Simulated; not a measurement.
# CH₆OSSi: molecular dynamics (part 1 of 2)

System: CH₆OSSi, SMILES CS[SiH2]O.
Method: UKS BLYP-d3bjatm/6-31G*.

The geometry comes from this level: PBE0-D4/def2-TZVP. Figures and captions count atoms from 1; the log counts them from 0 in places.

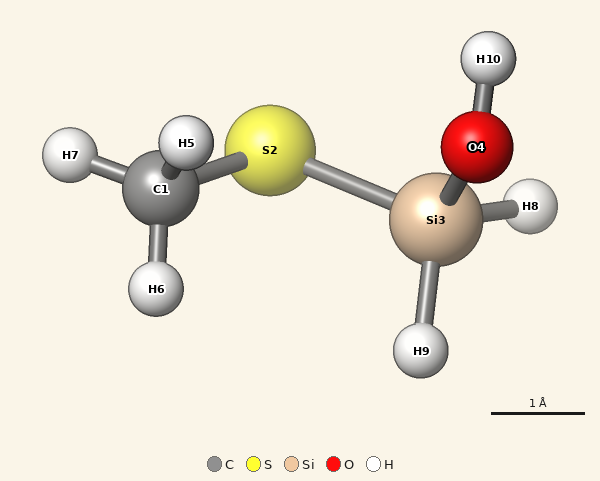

**Figure 1.** The structure as given in the input (ball-and-stick view, seen at a tilt; atoms are numbered from 1 in the order of the input). Bond lengths as drawn: C–H 1.09 Å, C–S 1.82 Å, H–O 0.96 Å, H–Si 1.48 to 1.49 Å, O–Si 1.65 Å and S–Si 2.12 Å.

Input file:
```yaml
crystal:
  periodic: [false, false, false]
  atoms:
    - {symbol: C, position_ang: [-1.337787, 0.239691, -1.025440]}
    - {symbol: S, position_ang: [-0.766757, -1.193047, -0.062156]}
    - {symbol: Si, position_ang: [0.745344, -0.265425, 1.096705]}
    - {symbol: O, position_ang: [1.995865, 0.321789, 0.201153]}
    - {symbol: H, position_ang: [-0.527283, 0.659985, -1.619197]}
    - {symbol: H, position_ang: [-1.753316, 1.004902, -0.370050]}
    - {symbol: H, position_ang: [-2.119817, -0.118827, -1.693827]}
    - {symbol: H, position_ang: [1.175007, -1.325645, 2.044031]}
    - {symbol: H, position_ang: [0.218718, 0.929464, 1.795495]}
    - {symbol: H, position_ang: [2.453026, -0.303987, -0.363814]}
basis:
  gaussian: {orbitals: "6-31G*"}
magnetization: {spin_polarized: true, initial_magnetization: 0}
hamiltonian: {xc: {name: BLYP}, dispersion: d3bjatm}
md: {timestep: 0.5 fs, n_steps: 50, ensemble: nvt_langevin, temperature: 1500, initial_velocities: maxwell_boltzmann, friction: 0.01, seed: 500}
```

Machine: 2 threads of Arm Neoverse V1, 23 GiB of memory available, shared host.

Run as:
```bash
dft run in.yaml --threads 2 --pin off --events-out ev --progress --plain --max-ram 4352MiB
```

Output:
```
Functional definition: BLYP
  name "BLYP"
  cite "Becke, Phys. Rev. A 38, 3098 (1988) doi:10.1103/PhysRevA.38.3098"
  cite "Lee, Yang & Parr, Phys. Rev. B 37, 785 (1988) doi:10.1103/PhysRevB.37.785"
  parameter beta = 0.0042
  parameter a = 0.04918
  parameter b = 0.132
  parameter c = 0.2533
  parameter d = 0.349
  exchange = b88_x(beta = beta)
  correlation = lyp_c(a = a, b = b, c = c, d = d)
990 factors; their error is unknown
mean field evaluation 1: about -21884.5909 eV, gradient 4.9e1 eV
mean field evaluation 2: about -21849.5983 eV, gradient 1.0e2 eV
mean field evaluation 4: about -21893.6799 eV, gradient 7.3e0 eV
mean field evaluation 8: about -21893.9300 eV, gradient 1.4e-1 eV
mean field evaluation 16: about -21893.8575 eV, gradient 9.2e-5 eV
mean field -21893.85751225 eV, -804.5844233855 hartree, gradient 1.7e-5 eV, S^2 0.000000; 0 other end points of the search recorded, 0 dependent functions left out
the calculation of the forces begins
reference -21893.85782599 eV, -804.5844349154 hartree; 25, 25 occupied and 55, 55 virtual orbitals, 990 factors
md step     0: t =     0.00 fs  T =  1350.0 K  F+E_penalty+E_count = -21894.34178098 eV  E_kin = 1.745010 eV  (29 SCF iters)
these checks for a lower state are left out or cut short: starts, cluster_reference, orbital_swaps, neighbouring_geometries, increment
990 factors; their error is unknown
mean field -21893.82298946 eV, -804.5831546966 hartree, gradient 2.1e-5 eV, S^2 0.000000; 0 other end points of the search recorded, 0 dependent functions left out
the calculation of the forces begins
reference -21893.82330383 eV, -804.5831662492 hartree; 25, 25 occupied and 55, 55 virtual orbitals, 990 factors
md step     1: t =     0.50 fs  T =  1356.8 K  F+E_penalty+E_count = -21894.30541233 eV  E_kin = 1.753788 eV  (30 SCF iters, 3 dispersion substeps)
[... from here on the SCF iterations and repeated set-up lines of each step are left out, up to the last step ...]
md step     2: t =     1.00 fs  T =  1261.7 K  F+E_penalty+E_count = -21894.14045740 eV  E_kin = 1.630835 eV  (30 SCF iters, 3 dispersion substeps)
md step     3: t =     1.50 fs  T =  1042.1 K  F+E_penalty+E_count = -21893.90063493 eV  E_kin = 1.347018 eV  (29 SCF iters, 3 dispersion substeps)
md step     4: t =     2.00 fs  T =   884.4 K  F+E_penalty+E_count = -21893.67261641 eV  E_kin = 1.143154 eV  (29 SCF iters, 3 dispersion substeps)
md step     5: t =     2.50 fs  T =   769.6 K  F+E_penalty+E_count = -21893.52727574 eV  E_kin = 0.994845 eV  (30 SCF iters, 3 dispersion substeps)
md step     6: t =     3.00 fs  T =   688.5 K  F+E_penalty+E_count = -21893.49618501 eV  E_kin = 0.889911 eV  (30 SCF iters, 3 dispersion substeps)
md step     7: t =     3.50 fs  T =   766.3 K  F+E_penalty+E_count = -21893.53814295 eV  E_kin = 0.990488 eV  (30 SCF iters, 3 dispersion substeps)
md step     8: t =     4.00 fs  T =   796.1 K  F+E_penalty+E_count = -21893.61421957 eV  E_kin = 1.029071 eV  (31 SCF iters, 3 dispersion substeps)
md step     9: t =     4.50 fs  T =   827.7 K  F+E_penalty+E_count = -21893.69248160 eV  E_kin = 1.069859 eV  (30 SCF iters, 3 dispersion substeps)
md step    10: t =     5.00 fs  T =   862.1 K  F+E_penalty+E_count = -21893.75480123 eV  E_kin = 1.114366 eV  (30 SCF iters, 3 dispersion substeps)
md step    11: t =     5.50 fs  T =   887.4 K  F+E_penalty+E_count = -21893.79775447 eV  E_kin = 1.147018 eV  (31 SCF iters, 3 dispersion substeps)
md step    12: t =     6.00 fs  T =   928.0 K  F+E_penalty+E_count = -21893.80588735 eV  E_kin = 1.199553 eV  (30 SCF iters, 3 dispersion substeps)
md step    13: t =     6.50 fs  T =   854.8 K  F+E_penalty+E_count = -21893.76473387 eV  E_kin = 1.104851 eV  (30 SCF iters, 3 dispersion substeps)
md step    14: t =     7.00 fs  T =   790.9 K  F+E_penalty+E_count = -21893.65581314 eV  E_kin = 1.022259 eV  (30 SCF iters, 3 dispersion substeps)
md step    15: t =     7.50 fs  T =   730.2 K  F+E_penalty+E_count = -21893.49034283 eV  E_kin = 0.943811 eV  (32 SCF iters, 3 dispersion substeps)
md step    16: t =     8.00 fs  T =   675.8 K  F+E_penalty+E_count = -21893.35558013 eV  E_kin = 0.873506 eV  (32 SCF iters, 3 dispersion substeps)
md step    17: t =     8.50 fs  T =   699.8 K  F+E_penalty+E_count = -21893.37220257 eV  E_kin = 0.904500 eV  (32 SCF iters, 3 dispersion substeps)
md step    18: t =     9.00 fs  T =   838.2 K  F+E_penalty+E_count = -21893.55775556 eV  E_kin = 1.083463 eV  (31 SCF iters, 3 dispersion substeps)
md step    19: t =     9.50 fs  T =  1085.3 K  F+E_penalty+E_count = -21893.78010773 eV  E_kin = 1.402864 eV  (31 SCF iters, 3 dispersion substeps)
md step    20: t =    10.00 fs  T =  1179.0 K  F+E_penalty+E_count = -21893.90416323 eV  E_kin = 1.523942 eV  (31 SCF iters, 3 dispersion substeps)
md step    21: t =    10.50 fs  T =  1161.6 K  F+E_penalty+E_count = -21893.88098731 eV  E_kin = 1.501441 eV  (31 SCF iters, 3 dispersion substeps)
md step    22: t =    11.00 fs  T =   995.4 K  F+E_penalty+E_count = -21893.73032692 eV  E_kin = 1.286707 eV  (31 SCF iters, 3 dispersion substeps)
md step    23: t =    11.50 fs  T =   826.5 K  F+E_penalty+E_count = -21893.50647381 eV  E_kin = 1.068283 eV  (32 SCF iters, 3 dispersion substeps)
md step    24: t =    12.00 fs  T =   694.8 K  F+E_penalty+E_count = -21893.27899239 eV  E_kin = 0.898162 eV  (32 SCF iters, 3 dispersion substeps)
md step    25: t =    12.50 fs  T =   576.5 K  F+E_penalty+E_count = -21893.12274191 eV  E_kin = 0.745133 eV  (32 SCF iters, 3 dispersion substeps)
md step    26: t =    13.00 fs  T =   543.8 K  F+E_penalty+E_count = -21893.08954249 eV  E_kin = 0.702917 eV  (32 SCF iters, 3 dispersion substeps)
md step    27: t =    13.50 fs  T =   639.8 K  F+E_penalty+E_count = -21893.18511317 eV  E_kin = 0.826988 eV  (32 SCF iters, 3 dispersion substeps)
md step    28: t =    14.00 fs  T =   724.4 K  F+E_penalty+E_count = -21893.36524354 eV  E_kin = 0.936358 eV  (32 SCF iters, 3 dispersion substeps)
md step    29: t =    14.50 fs  T =   882.8 K  F+E_penalty+E_count = -21893.57244589 eV  E_kin = 1.141044 eV  (30 SCF iters, 3 dispersion substeps)
md step    30: t =    15.00 fs  T =   887.0 K  F+E_penalty+E_count = -21893.73507636 eV  E_kin = 1.146581 eV  (31 SCF iters, 3 dispersion substeps)
md step    31: t =    15.50 fs  T =   969.5 K  F+E_penalty+E_count = -21893.79928140 eV  E_kin = 1.253121 eV  (31 SCF iters, 3 dispersion substeps)
md step    32: t =    16.00 fs  T =   937.4 K  F+E_penalty+E_count = -21893.74412384 eV  E_kin = 1.211629 eV  (31 SCF iters, 3 dispersion substeps)
md step    33: t =    16.50 fs  T =   813.3 K  F+E_penalty+E_count = -21893.59863007 eV  E_kin = 1.051208 eV  (31 SCF iters, 3 dispersion substeps)
md step    34: t =    17.00 fs  T =   652.4 K  F+E_penalty+E_count = -21893.43489083 eV  E_kin = 0.843288 eV  (31 SCF iters, 3 dispersion substeps)
md step    35: t =    17.50 fs  T =   583.8 K  F+E_penalty+E_count = -21893.33520798 eV  E_kin = 0.754580 eV  (33 SCF iters, 3 dispersion substeps)
md step    36: t =    18.00 fs  T =   594.7 K  F+E_penalty+E_count = -21893.32964818 eV  E_kin = 0.768753 eV  (33 SCF iters, 3 dispersion substeps)
md step    37: t =    18.50 fs  T =   648.0 K  F+E_penalty+E_count = -21893.38892637 eV  E_kin = 0.837592 eV  (32 SCF iters, 3 dispersion substeps)
md step    38: t =    19.00 fs  T =   715.9 K  F+E_penalty+E_count = -21893.45235604 eV  E_kin = 0.925331 eV  (32 SCF iters, 3 dispersion substeps)
md step    39: t =    19.50 fs  T =   690.1 K  F+E_penalty+E_count = -21893.48505149 eV  E_kin = 0.892026 eV  (31 SCF iters, 3 dispersion substeps)
md step    40: t =    20.00 fs  T =   695.8 K  F+E_penalty+E_count = -21893.49065885 eV  E_kin = 0.899395 eV  (32 SCF iters, 3 dispersion substeps)
md step    41: t =    20.50 fs  T =   666.3 K  F+E_penalty+E_count = -21893.48665528 eV  E_kin = 0.861267 eV  (32 SCF iters, 3 dispersion substeps)
md step    42: t =    21.00 fs  T =   693.4 K  F+E_penalty+E_count = -21893.48352469 eV  E_kin = 0.896256 eV  (31 SCF iters, 3 dispersion substeps)
md step    43: t =    21.50 fs  T =   613.8 K  F+E_penalty+E_count = -21893.47775723 eV  E_kin = 0.793428 eV  (32 SCF iters, 3 dispersion substeps)
md step    44: t =    22.00 fs  T =   607.4 K  F+E_penalty+E_count = -21893.46634827 eV  E_kin = 0.785096 eV  (32 SCF iters, 3 dispersion substeps)
md step    45: t =    22.50 fs  T =   606.7 K  F+E_penalty+E_count = -21893.44669710 eV  E_kin = 0.784178 eV  (32 SCF iters, 3 dispersion substeps)
md step    46: t =    23.00 fs  T =   638.1 K  F+E_penalty+E_count = -21893.43624840 eV  E_kin = 0.824867 eV  (32 SCF iters, 3 dispersion substeps)
md step    47: t =    23.50 fs  T =   729.6 K  F+E_penalty+E_count = -21893.45116856 eV  E_kin = 0.943120 eV  (32 SCF iters, 3 dispersion substeps)
md step    48: t =    24.00 fs  T =   761.9 K  F+E_penalty+E_count = -21893.48588505 eV  E_kin = 0.984873 eV  (31 SCF iters, 3 dispersion substeps)
md step    49: t =    24.50 fs  T =   835.4 K  F+E_penalty+E_count = -21893.53209571 eV  E_kin = 1.079839 eV  (31 SCF iters, 3 dispersion substeps)
these checks for a lower state are left out or cut short: starts, cluster_reference, orbital_swaps, neighbouring_geometries, increment
990 factors; their error is unknown
mean field -21893.11860700 eV, -804.5572691183 hartree, gradient 2.2e-5 eV, S^2 0.000000; 0 other end points of the search recorded, 0 dependent functions left out
the calculation of the forces begins
reference -21893.11892848 eV, -804.5572809326 hartree; 25, 25 occupied and 55, 55 virtual orbitals, 990 factors
990 factors; their error is unknown
mean field evaluation 416: about -21893.1873 eV, gradient 8.5e-1 eV
mean field -21893.11860700 eV, -804.5572691183 hartree, gradient 2.2e-5 eV, S^2 0.000000; 1 other end points of the search recorded, 0 dependent functions left out
the calculation of the forces begins
reference -21893.11892848 eV, -804.5572809326 hartree; 25, 25 occupied and 55, 55 virtual orbitals, 990 factors
md step    50: t =    25.00 fs  T =   874.3 K  F+E_penalty+E_count = -21893.57420965 eV  E_kin = 1.130114 eV  (30 SCF iters, 3 dispersion substeps)
```

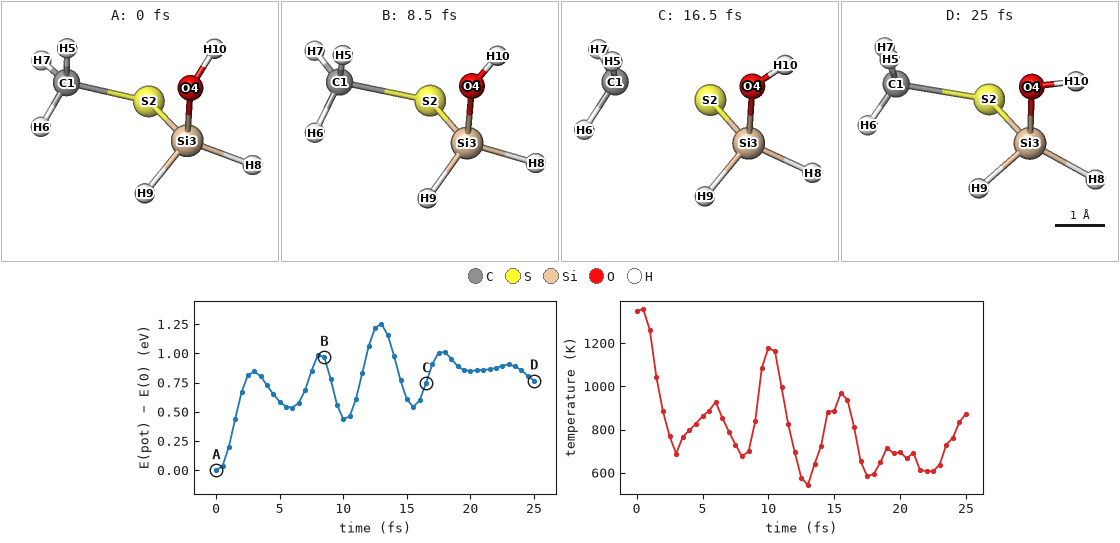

**Figure 2.** Frames of the molecular dynamics (ball-and-stick, seen at a tilt) above the curves, on which the letters mark them. The trajectory kept here has 51 frames over 25 fs. The temperature starts at 1350 K, ranges from 544 to 1357 K and averages 715 K over the second half. The potential energy ends 0.768 eV above its first value. After an unweighted best fit of the last frame on the first, the root-mean-square displacement is 0.35 Å, and H10 has moved furthest (0.68 Å).

```
Total energy: -21893.57453113 eV, -804.5740240214 hartree
Atom 0 at    -1.629571     0.192220    -1.018869 Å, force     4.350699     0.159103     0.788501 eV/Å
Atom 1 at    -0.711013    -1.298106    -0.063173 Å, force    -0.080616     1.295341     0.107227 eV/Å
Atom 2 at     0.839412    -0.216716     1.153286 Å, force    -2.730607    -1.022616     0.850430 eV/Å
Atom 3 at     1.946412     0.367836     0.125748 Å, force     1.490029     0.461510    -0.710524 eV/Å
Atom 4 at    -0.922265     0.924326    -1.505648 Å, force    -0.119584    -0.401238     0.983649 eV/Å
Atom 5 at    -2.345060     0.662228    -0.438013 Å, force    -1.596629     0.928640     1.503575 eV/Å
Atom 6 at    -1.991105    -0.294319    -1.829670 Å, force    -1.841012    -1.936036    -2.568593 eV/Å
Atom 7 at     1.321188    -1.178708     2.311429 Å, force    -0.190194     0.678442    -1.007116 eV/Å
Atom 8 at     0.168764     1.011320     1.661493 Å, force    -0.137635    -0.078826     0.367078 eV/Å
Atom 9 at     2.814413     0.014927     0.359854 Å, force     0.855549    -0.084320    -0.314226 eV/Å
Dipole moment:     0.286503     0.191165     0.081217 e Å
```

Trajectory as extended XYZ (Å, eV, eV/Å), 20 of the 51 frames kept, from step=0 to step=50:
```
10
Properties=species:S:1:pos:R:3:forces:R:3 step=0 time_fs=0.0 energy=-21894.34178 temperature=1350.0
C    -1.3378    0.2397   -1.0254   -0.1653   0.3202  -0.2530
S    -0.7668   -1.1930   -0.0622   -0.1803  -0.9879   0.1799
Si    0.7453   -0.2654    1.0967   -0.2479  -0.1667   0.6123
O     1.9959    0.3218    0.2012    0.3712   1.0731  -0.0219
H    -0.5273    0.6600   -1.6192    0.2287   0.1740  -0.1957
H    -1.7533    1.0049   -0.3700   -0.1342   0.2834   0.1672
H    -2.1198   -0.1188   -1.6938   -0.2460  -0.0633  -0.2222
H     1.1750   -1.3256    2.0440    0.0041  -0.1687   0.1681
H     0.2187    0.9295    1.7955   -0.0580   0.1519   0.0883
H     2.4530   -0.3040   -0.3638    0.4277  -0.6158  -0.5230
10
Properties=species:S:1:pos:R:3:forces:R:3 step=3 time_fs=1.5 energy=-21893.90064 temperature=1042.1
C    -1.3761    0.2492   -1.0304    4.1071  -1.0954  -1.5731
S    -0.7609   -1.2006   -0.0580   -0.4812  -0.6169  -0.0294
Si    0.7450   -0.2633    1.1034   -0.1754   0.8684   0.3127
O     2.0000    0.3202    0.1915    2.2818  -0.8555  -2.0240
H    -0.5075    0.6634   -1.6478   -0.9199  -0.1987   0.7574
H    -1.7528    0.9426   -0.3969   -1.3600   2.5767   2.1029
H    -2.0790   -0.0898   -1.7089   -1.8619  -0.8990  -1.4751
H     1.1950   -1.3191    2.0047    0.0724  -0.5034   0.5407
H     0.2264    0.9907    1.8615    0.3082  -0.7545  -0.5085
H     2.6043   -0.2946   -0.4278   -1.9711   1.4782   1.8965
10
Properties=species:S:1:pos:R:3:forces:R:3 step=5 time_fs=2.5 energy=-21893.52728 temperature=769.6
C    -1.3978    0.2547   -1.0333    5.2565  -1.7341  -2.2854
S    -0.7578   -1.2063   -0.0546   -0.6321  -0.3980  -0.1357
Si    0.7467   -0.2609    1.1075   -0.0925   1.1406   0.2509
O     2.0005    0.3184    0.1837    2.8799  -1.0426  -2.3851
H    -0.4932    0.6619   -1.6590   -1.4614  -0.2814   1.1518
H    -1.7667    0.9219   -0.3934   -1.6972   3.1956   2.6439
H    -2.0769   -0.0818   -1.7325   -1.9683  -0.9757  -1.5206
H     1.2098   -1.3272    1.9863    0.0538  -0.5121   0.6067
H     0.2322    1.0264    1.8945    0.4385  -1.1358  -0.7513
H     2.6866   -0.2743   -0.4456   -2.7772   1.7435   2.4248
10
Properties=species:S:1:pos:R:3:forces:R:3 step=8 time_fs=4.0 energy=-21893.61422 temperature=796.1
C    -1.4211    0.2597   -1.0393    3.3203  -0.8674  -1.9399
S    -0.7539   -1.2155   -0.0491   -0.7673  -0.0853  -0.2721
Si    0.7485   -0.2571    1.1139    0.3140   1.0755   0.3162
O     2.0052    0.3144    0.1724    2.8582  -0.7709  -2.0929
H    -0.4976    0.6679   -1.6561   -1.6725  -0.2951   1.2731
H    -1.8101    0.9481   -0.3490   -0.7733   1.3379   0.7967
H    -2.1123   -0.0956   -1.7979   -0.5620  -0.2203   0.0905
H     1.2316   -1.3528    1.9853   -0.1119  -0.1551   0.3796
H     0.2438    1.0672    1.9237    0.5060  -1.4568  -0.9332
H     2.7651   -0.2147   -0.4275   -3.1115   1.4376   2.3818
```

Run time: the run behind this (10 atoms in its input) took 2 min (wall time) on 2 threads of Arm Neoverse V1. The machine was shared, so the time is rough. The program was a development build.
